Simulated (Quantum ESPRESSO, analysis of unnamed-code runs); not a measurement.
# P_F in BaF2 (Fm-3m): configuration coordinates (−1/−2) (Quantum ESPRESSO)

How strongly does a change of charge (−1/−2) at P_F couple to the lattice of BaF2 (Fm-3m)? Model: a cell of 54 host atoms with 1 F taken out and 1 P put in.

Method: Quantum ESPRESSO plane-wave DFT, PBE, GBRV 1.5 PBE potentials; two charge states of a defect supercell and the line between their minima, in Quantum ESPRESSO 7.5.

**1. The structure**

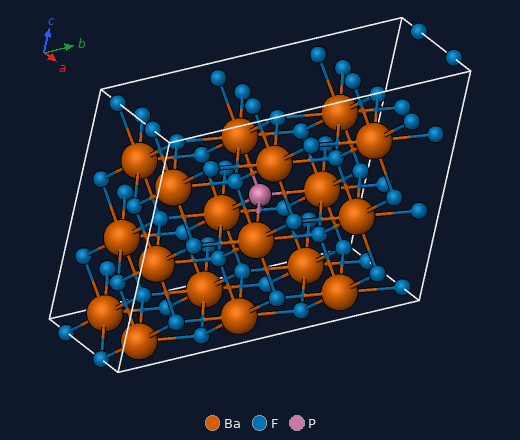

Start, viewed slightly off an axis; barium orange, fluorine blue, phosphorus pink. Bonds to atoms that aren't drawn are left out. Some periodic images of atoms are drawn too.

The cell holds 54 atoms: 18 Ba, 35 F and 1 P. Cell: a = 8.868 Å, b = 13.302 Å, c = 13.302 Å, α = 60.0°, β = 60.0°, γ = 60.0°. It derives from BaF2. Nearest the centre at fractional (0.625, 0.417, 0.417): P41 at 0.02 Å, Ba49 at 2.70 Å, Ba40 at 2.72 Å, Ba13 at 2.72 Å, Ba43 at 2.73 Å, F30 at 3.12 Å, F6 at 3.13 Å, F12 at 3.13 Å. The cell carries charge −1.

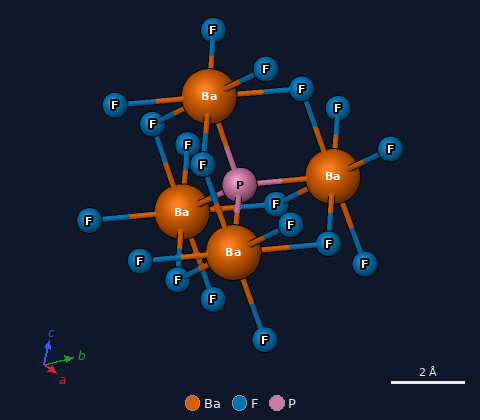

The atoms within 5 Å of the centre.

The host's cell was relaxed beforehand at this level; the supercell's shortest repeat is 8.9 Å, and it is sampled at the zone centre.

**2. Relaxation at charge −1**

Each charge is relaxed from slightly displaced atoms, without symmetry and at a held total moment; a net charge is offset by a uniform background.

pw.in reads:

```
&CONTROL
  calculation = 'relax'
  prefix = 'pwscf'
  outdir = './tmp'
  pseudo_dir = './pseudo'
  tprnfor = .true.
  disk_io = 'low'
  nstep = 90
  forc_conv_thr = 0.00047
  etot_conv_thr = 0.0001
/
&SYSTEM
  ibrav = 0
  nat = 54
  ntyp = 3
  ecutwfc = 45
  ecutrho = 360
  nbnd = 224
  occupations = 'smearing'
  smearing = 'fd'
  degauss = 0.00073499
  nspin = 2
  starting_magnetization(1) = 0.05
  starting_magnetization(2) = 0.0714
  starting_magnetization(3) = 0.1
  tot_magnetization = 1
  tot_charge = -1
  nosym = .true.
/
&ELECTRONS
  conv_thr = 5d-08
  electron_maxstep = 100
  mixing_beta = 0.3
/
&IONS
  ion_dynamics = 'bfgs'
/
ATOMIC_SPECIES
Ba   137.3270 ba_pbe_v1.uspp.F.UPF
F     18.9984 f_pbe_v1.4.uspp.F.UPF
P     30.9738 p_pbe_v1.5.uspp.F.UPF
CELL_PARAMETERS angstrom
   0.0000000000    6.2706177065    6.2706177065
   9.4059265597    0.0000000000    9.4059265597
   9.4059265597    9.4059265597    0.0000000000
ATOMIC_POSITIONS angstrom
Ba    -0.0214527107   -0.0337415161    0.0150844724
F      1.5479129045    1.5812377421    1.5535956821
F      4.6733529491    4.7290085005    4.7046962423
Ba     3.1529381518    3.1283173033    0.0105244132
F      4.6887918490    4.6948578841    1.5624312831
F      7.8770595602    7.8267670982    4.7080834367
Ba     6.2724853461    6.2807753013    0.0049491405
F      7.8458283337    7.8603536432    1.5609398273
F     10.9958927199   10.9662234817    4.6788965517
Ba     3.1488512838    0.0109657186    3.1233604217
F      4.6913851242    1.5787599030    4.6957913823
F      7.8340216396    4.7035336300    7.8429279547
Ba     6.2594710122    3.1501701104    3.1236280796
F      7.8314412010    4.7061946699    4.6931825705
F     10.9768760904    7.8354930935    7.8205180579
Ba     9.4149474849    6.2454393321    3.1450261120
F     10.9553368093    7.8341155776    4.6975080176
F     14.1024248537   10.9635214296    7.8085411359
Ba     6.2811240874    0.0215634304    6.2712123080
F      7.8619835318    1.5824360815    7.8336327313
F     10.9544246366    4.6747128581   10.9644545460
Ba     9.3941544902    3.1433257824    6.2774977333
F     10.9703077973    4.6876845033    7.8127530082
F     14.1230039361    7.8212907212   10.9805273458
Ba    12.5025943629    6.2646937629    6.2964656378
F     14.1015002669    7.8425865353    7.8376748682
F     17.2195459742   10.9674179135   10.9741044740
Ba     0.0319287017    3.1617953547    3.1424449601
F      1.5762816378    4.6986532065    4.7239067055
F      4.7137685622    7.8083923826    7.8338605232
Ba     3.1214344710    6.2900059552    3.1599431999
F      4.7118491516    7.8090134243    4.7015563041
F      7.8551332928   10.9836990691    7.8270768920
Ba     6.2851605592    9.4047622599    3.1485093777
F      7.8548417595   10.9556765269    4.6936515256
F     10.9602899321   14.0994574956    7.8591381901
Ba     3.1432482146    3.1477717633    6.2517984660
F      4.6953954908    4.6894689729    7.8102387111
F      7.8600774937    7.8375571719   10.9833761854
Ba     6.2751724136    6.2793331753    6.2483154472
P      7.8326786233    7.8206418367    7.8343493236
F     10.9738365275   10.9744412004   10.9741933737
Ba     9.4400339493    9.3943038271    6.2679166000
F     11.0016622228   11.0001142751    7.8507006242
F     14.1241264470   14.1314282254   10.9584376977
Ba     6.2906549001    3.1275832750    9.4074578582
F      7.8321237688    4.6776535430   10.9815434637
F     10.9682980641    7.8379711524   14.1088306588
Ba     9.3987211877    6.2863390524    9.4008691920
F     10.9709844583    7.8244163115   10.9765254574
F     14.0916858021   10.9718619293   14.0858390256
Ba    12.5560703304    9.3927064087    9.4012435503
F     14.1194535719   10.9607006142   10.9711774891
F     17.2534796836   14.0922035721   14.1243907193
K_POINTS gamma
```

Run with:

```
> OMP_NUM_THREADS=1 mpirun -n 4 pw.x -in pw.in > pw.out
```

Output:

```text
[shortened: banners, details of potentials and solvers, and blank lines are left out]
     gamma-point specific algorithms are used
     one sub-group per band group will be used
     scalapack distributed-memory algorithm (size of sub-group:  2*  2 procs)
     bravais-lattice index     =            0
     lattice parameter (alat)  =      16.7581  a.u.
     unit-cell volume          =    7487.5561 (a.u.)^3
     number of atoms/cell      =           54
     number of atomic types    =            3
     number of electrons       =       431.00 (up: 216.00, down: 215.00)
     number of Kohn-Sham states=          224
     kinetic-energy cutoff     =      45.0000  Ry
     charge density cutoff     =     360.0000  Ry
     scf convergence threshold =      5.0E-08
     mixing beta               =       0.3000
     number of iterations used =            8  plain     mixing
     energy convergence thresh.=      1.0E-04
     force convergence thresh. =      4.7E-04
     Exchange-correlation=  SLA  PW   PBX  PBC
                           (   1   4   3   4   0   0   0)
     nstep                     =           90
     crystal axes: (cart. coord. in units of alat)
               a(1) = (   0.000000   0.707107   0.707107 )
               a(2) = (   1.060660   0.000000   1.060660 )
               a(3) = (   1.060660   1.060660   0.000000 )
     PseudoPot. # 1 for Ba read from file:
     ba_pbe_v1.uspp.F.UPF
     Pseudo is Ultrasoft + core correction, Zval = 10.0
[...]
PseudoPot. # 2 for F  read from file:
     f_pbe_v1.4.uspp.F.UPF
     Pseudo is Ultrasoft, Zval =  7.0
     PseudoPot. # 3 for P  read from file:
     p_pbe_v1.5.uspp.F.UPF
     Pseudo is Ultrasoft + core correction, Zval =  5.0
[...]
atomic species   valence    mass     pseudopotential
     Ba               10.00   137.32700     Ba( 1.00)
     F                 7.00    18.99840     F ( 1.00)
     P                 5.00    30.97380     P ( 1.00)
     Starting magnetic structure
     atomic species   magnetization
     Ba              0.050
     F               0.071
     P               0.100
     No symmetry found
     site n.     atom                  positions (alat units)
         1        Ba     tau(   1) = (  -0.0024191  -0.0038049   0.0017010  )
         2        F      tau(   2) = (   0.1745505   0.1783084   0.1751914  )
         3        F      tau(   3) = (   0.5269911   0.5332671   0.5305255  )
         4        Ba     tau(   4) = (   0.3555414   0.3527650   0.0011868  )
[...]
number of k points=     1  Fermi-Dirac smearing, width (Ry)=  0.0007
                       cart. coord. in units 2pi/alat
        k(    1) = (   0.0000000   0.0000000   0.0000000), wk =   1.0000000
     Dense  grid:   431783 G-vectors     FFT dimensions: ( 108, 160, 160)
     Smooth grid:   152627 G-vectors     FFT dimensions: (  72, 108, 108)
     Generating pointlists ...
     new r_m :   0.1234 (alat units)  2.0687 (a.u.) for type    1
     new r_m :   0.1234 (alat units)  2.0687 (a.u.) for type    2
     new r_m :   0.1253 (alat units)  2.1004 (a.u.) for type    3
     starting charge     429.7298, renormalised to     431.0000
     Self-consistent Calculation
     iteration #  1     ecut=    45.00 Ry     beta= 0.30
     total energy              =   -2989.51369009 Ry
     estimated scf accuracy    <       7.47417807 Ry
     total magnetization       =     1.00 Bohr mag/cell
     absolute magnetization    =     3.54 Bohr mag/cell
     iteration #  2     ecut=    45.00 Ry     beta= 0.30
     total energy              =   -2990.57568493 Ry
     estimated scf accuracy    <       0.69333223 Ry
     total magnetization       =     1.00 Bohr mag/cell
[...]
iteration # 10     ecut=    45.00 Ry     beta= 0.30
     total energy              =   -2990.75479126 Ry
     estimated scf accuracy    <       0.00000106 Ry
     total magnetization       =     1.00 Bohr mag/cell
     absolute magnetization    =     1.11 Bohr mag/cell
[... 193 further cycles ...]
     iteration # 10     ecut=    45.00 Ry     beta= 0.30
     Magnetic moment per site  (integrated on atomic sphere of radius R)
     atom   1 (R=0.119)  charge=  6.0931  magn= -0.0000
     atom   2 (R=0.119)  charge=  7.2810  magn= -0.0000
     atom   3 (R=0.119)  charge=  7.3062  magn=  0.0125
     atom   4 (R=0.119)  charge=  6.0927  magn= -0.0000
[...]
End of self-consistent calculation
 ------ SPIN UP ------------
          k = 0.0000 0.0000 0.0000 ( 19068 PWs)   bands (ev):
   -20.1425 -20.0410 -20.0306 -20.0028 -19.9839 -19.9792 -19.9522 -19.9417
   -19.9387 -19.9365 -19.9223 -19.9104 -19.9022 -19.8693 -19.8467 -19.8076
   -19.6989 -19.6935 -16.4994 -16.3631 -16.3358 -16.2739 -16.2606 -16.2454
   -16.2328 -16.2322 -16.2097 -16.2047 -16.2003 -16.1749 -16.1731 -16.1657
[...]
------ SPIN DOWN ----------
          k = 0.0000 0.0000 0.0000 ( 19068 PWs)   bands (ev):
   -20.1415 -20.0411 -20.0301 -20.0027 -19.9837 -19.9791 -19.9511 -19.9408
   -19.9387 -19.9365 -19.9222 -19.9103 -19.8996 -19.8691 -19.8198 -19.7785
   -19.6970 -19.6917 -16.4777 -16.3633 -16.3359 -16.2735 -16.2603 -16.2451
   -16.2328 -16.2314 -16.2097 -16.2047 -16.2001 -16.1746 -16.1730 -16.1656
[...]
the spin up/dw Fermi energies are     8.7635    7.3510 ev
!    total energy              =   -2990.83066320 Ry
     estimated scf accuracy    <          7.9E-11 Ry
     smearing contrib. (-TS)   =      -0.00000000 Ry
     internal energy E=F+TS    =   -2990.83066320 Ry
     The total energy is F=E-TS. E is the sum of the following terms:
     one-electron contribution =   -1083.94763605 Ry
     hartree contribution      =     787.21447993 Ry
     xc contribution           =    -836.91275010 Ry
     ewald contribution        =   -1857.18475698 Ry
     total magnetization       =     1.00 Bohr mag/cell
     absolute magnetization    =     1.11 Bohr mag/cell
     convergence has been achieved in  10 iterations
     Forces acting on atoms (cartesian axes, Ry/au):
     atom    1 type  1   force =    -0.00001610    0.00006148    0.00001181
     atom    2 type  2   force =     0.00029499   -0.00022818   -0.00026124
     atom    3 type  2   force =    -0.00039901    0.00002338    0.00002216
     atom    4 type  1   force =    -0.00002123    0.00029056    0.00016540
[...]
Total force =     0.002026     Total SCF correction =     0.000015
     Energy error            =      1.5E-05 Ry
     Gradient error          =      5.4E-04 Ry/Bohr
     number of scf cycles    =  20
     number of bfgs steps    =  19
     energy             old  =   -2990.8306483354 Ry
     energy             new  =   -2990.8306632029 Ry
     CASE: energy            _new < energy            _old
     new trust radius        =       0.0027014575 bohr
     new conv_thr            =       0.0000000005 Ry
ATOMIC_POSITIONS (angstrom)
Ba              -0.0154999609       -0.0001045483        0.0011376121
F                1.5043475502        1.5469779164        1.5471077422
F                4.5135866957        4.7139355695        4.7119558947
Ba               3.1540229616        3.1157300689       -0.0077011111
[...]
Generating pointlists ...
     Self-consistent Calculation
     iteration #  1     ecut=    45.00 Ry     beta= 0.30
     total energy              =   -2990.83067153 Ry
     estimated scf accuracy    <       0.00000436 Ry
     total magnetization       =     1.00 Bohr mag/cell
     absolute magnetization    =     1.11 Bohr mag/cell
     iteration #  2     ecut=    45.00 Ry     beta= 0.30
     total energy              =   -2990.83067124 Ry
     estimated scf accuracy    <       0.00000129 Ry
     total magnetization       =     1.00 Bohr mag/cell
[...]
iteration #  8     ecut=    45.00 Ry     beta= 0.30
     total energy              =   -2990.83067147 Ry
     estimated scf accuracy    <          8.7E-10 Ry
     total magnetization       =     1.00 Bohr mag/cell
     absolute magnetization    =     1.11 Bohr mag/cell
     iteration #  9     ecut=    45.00 Ry     beta= 0.30
     Magnetic moment per site  (integrated on atomic sphere of radius R)
     atom   1 (R=0.119)  charge=  6.0929  magn= -0.0000
     atom   2 (R=0.119)  charge=  7.2811  magn= -0.0000
     atom   3 (R=0.119)  charge=  7.3064  magn=  0.0125
     atom   4 (R=0.119)  charge=  6.0928  magn= -0.0000
[...]
End of self-consistent calculation
 ------ SPIN UP ------------
          k = 0.0000 0.0000 0.0000 ( 19068 PWs)   bands (ev):
   -20.1429 -20.0420 -20.0305 -20.0033 -19.9836 -19.9780 -19.9517 -19.9408
   -19.9387 -19.9358 -19.9236 -19.9087 -19.9021 -19.8672 -19.8478 -19.8090
   -19.7005 -19.6952 -16.5032 -16.3670 -16.3396 -16.2745 -16.2606 -16.2459
   -16.2338 -16.2328 -16.2098 -16.2049 -16.2009 -16.1746 -16.1729 -16.1656
[...]
------ SPIN DOWN ----------
          k = 0.0000 0.0000 0.0000 ( 19068 PWs)   bands (ev):
   -20.1418 -20.0420 -20.0301 -20.0032 -19.9834 -19.9779 -19.9505 -19.9400
   -19.9387 -19.9358 -19.9235 -19.9086 -19.8994 -19.8670 -19.8212 -19.7800
   -19.6987 -19.6935 -16.4815 -16.3673 -16.3397 -16.2742 -16.2603 -16.2456
   -16.2338 -16.2320 -16.2098 -16.2048 -16.2007 -16.1743 -16.1728 -16.1655
[...]
the spin up/dw Fermi energies are     8.7640    7.3590 ev
!    total energy              =   -2990.83067147 Ry
     estimated scf accuracy    <          3.9E-10 Ry
     smearing contrib. (-TS)   =      -0.00000000 Ry
     internal energy E=F+TS    =   -2990.83067147 Ry
     The total energy is F=E-TS. E is the sum of the following terms:
     one-electron contribution =   -1084.02769834 Ry
     hartree contribution      =     787.25296800 Ry
     xc contribution           =    -836.91274852 Ry
     ewald contribution        =   -1857.14319260 Ry
     total magnetization       =     1.00 Bohr mag/cell
     absolute magnetization    =     1.11 Bohr mag/cell
     convergence has been achieved in   9 iterations
     Forces acting on atoms (cartesian axes, Ry/au):
     atom    1 type  1   force =    -0.00021774    0.00003127    0.00005219
     atom    2 type  2   force =     0.00019626   -0.00023667   -0.00025445
     atom    3 type  2   force =    -0.00046098    0.00001058    0.00002508
     atom    4 type  1   force =     0.00004951    0.00030574   -0.00000074
[...]
Total force =     0.001780     Total SCF correction =     0.000028
     Energy error            =      8.3E-06 Ry
     Gradient error          =      4.6E-04 Ry/Bohr
     bfgs converged in  21 scf cycles and  20 bfgs steps
     (criteria: energy <  1.0E-04 Ry, force <  4.7E-04 Ry/Bohr)
     End of BFGS Geometry Optimization
     Final energy             =   -2990.8306714707 Ry
Begin final coordinates
ATOMIC_POSITIONS (angstrom)
Ba              -0.0154999609       -0.0001045483        0.0011376121
F                1.5043475502        1.5469779164        1.5471077422
F                4.5135866957        4.7139355695        4.7119558947
Ba               3.1540229616        3.1157300689       -0.0077011111
[...]
End final coordinates
   JOB DONE.
```

The job ended after 54 min (4 MPI ranks of Arm Neoverse V1, shared host; peak memory 3.6 GiB).

The steps of the relaxation:

```
step  energy less that of the first step (eV)
   0                                   0.0000
   1                                  -0.2619
   2                                  -0.5072
   3                                  -0.7708
   4                                  -0.8900
   5                                  -0.9261
   6                                  -0.9671
   7                                  -1.0023
   8                                  -1.0108
   9                                  -1.0178
  10                                  -1.0223
  11                                  -1.0263
  12                                  -1.0281
  13                                  -1.0294
  14                                  -1.0305
  15                                  -1.0312
  16                                  -1.0316
  17                                  -1.0318
  18                                  -1.0321
  19                                  -1.0323
  20                                  -1.0324
```

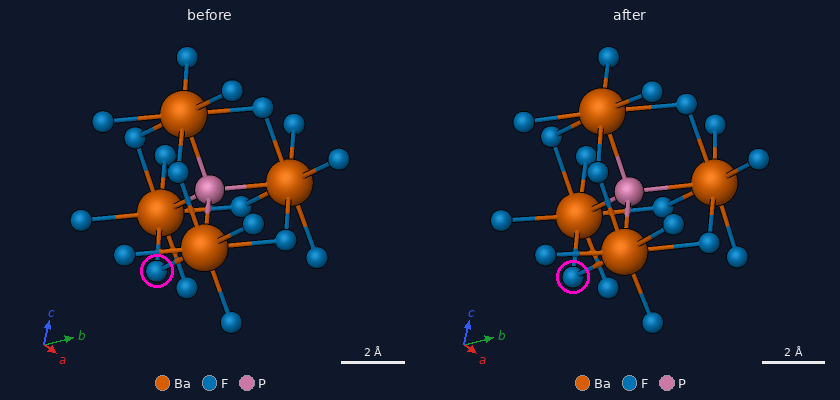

Before and after: the atoms that start within 5 Å of the centre. F30, which moves most, is ringed if it is among them.

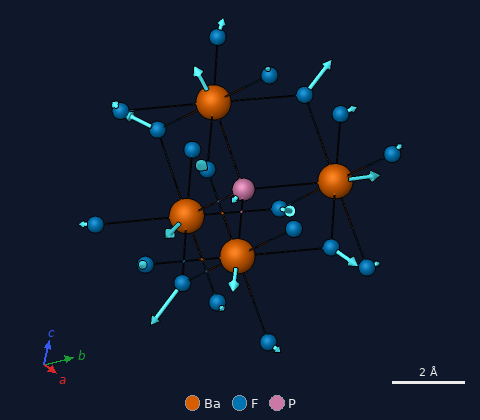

Displacements in the relaxation near the centre, exaggerated; the longest in the cell stands for 0.25 Å.

The atoms that moved most (Å):

```
atom      dx      dy      dz  length
 F30  -0.252   0.015  -0.013   0.252
 F15   0.207   0.003   0.018   0.208
Ba49   0.113  -0.125   0.095   0.194
  F6  -0.023   0.008  -0.185   0.187
 F12   0.016  -0.185  -0.008   0.185
Ba43   0.078   0.103  -0.106   0.168
 F33   0.007   0.165   0.015   0.166
Ba13  -0.118   0.066   0.089   0.162
```

Levels next to the filling edge at the end (bands from 1, the run's own zero):

```
spin  band  energy (eV)  filled by count
  up   212        3.002              yes
  up   213        3.022              yes
  up   214        6.203              yes
  up   215        6.885              yes
  up   216        6.901              yes
  up   217        9.667               no
  up   218       10.332               no
  up   219       10.407               no
  up   220       10.439               no
  up   221       10.457               no
down   211        3.008              yes
down   212        3.013              yes
down   213        3.026              yes
down   214        7.109              yes
down   215        7.124              yes
down   216        7.585               no
down   217        9.673               no
down   218       10.336               no
down   219       10.410               no
down   220       10.444               no
```

First to last step the energy falls by 1.032 eV; the largest move, 0.25 Å, is that of F30.

[end of part 1 of 2]

[Logs are printed without paths, hosts, clocks, repeated set-up lines and the standing remarks that a program may print on its own settings, such as how far it seeks lower states.]

[Hosts, paths, dates, database ids (printed as entryN), source tags and the programs' standing remarks are cut or masked in the printed files.]
